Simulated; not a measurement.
# Ba: a phonon dispersion with imaginary modes

Ba, hexagonal, space group P6/mmm (No. 191), a = 3.984 Å and c = 3.684 Å. The plot shows phonons computed with PBEsol+D3(BJ) from force constants that density-functional perturbation theory gave on 3 × 3 × 4 wavevectors (a plane-wave cutoff of 420 eV and 12 × 12 × 12 k-points), at the computed lattice constants.

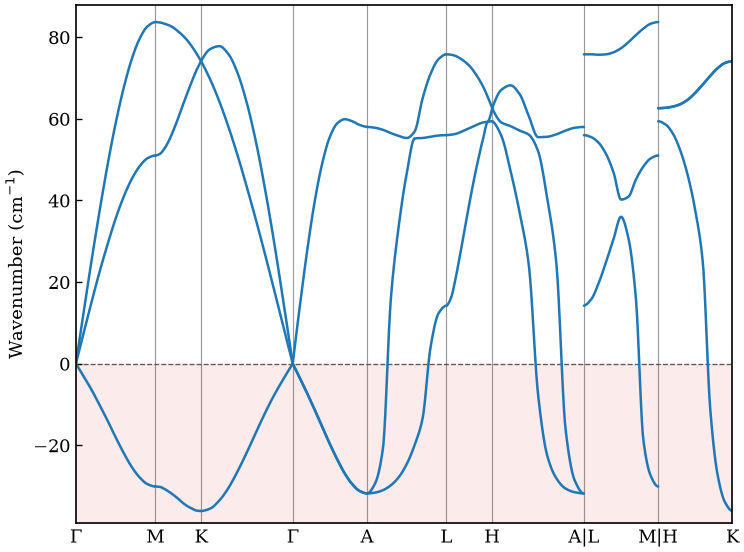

Imaginary frequencies are drawn below zero, as usual. Two branches dip below zero; the softest mode has 36.1i cm⁻¹, at K. A static lattice of this kind isn't a minimum of the energy with PBEsol+D3(BJ): displacing the atoms along the softest mode lowers it. Interpolated over the whole Brillouin zone, roughly 13 % of the modes are imaginary.

Ba normally takes another structure (Im3̄m).

Cost of the run (DFPT phonons, PBEsol+D3(BJ), Ba, 1 atom, k-mesh 12×12×12, cutoff 420 eV, q-mesh 3×3×4): 5.2 min of wall time on 4 threads of Arm Neoverse N1, shared host.
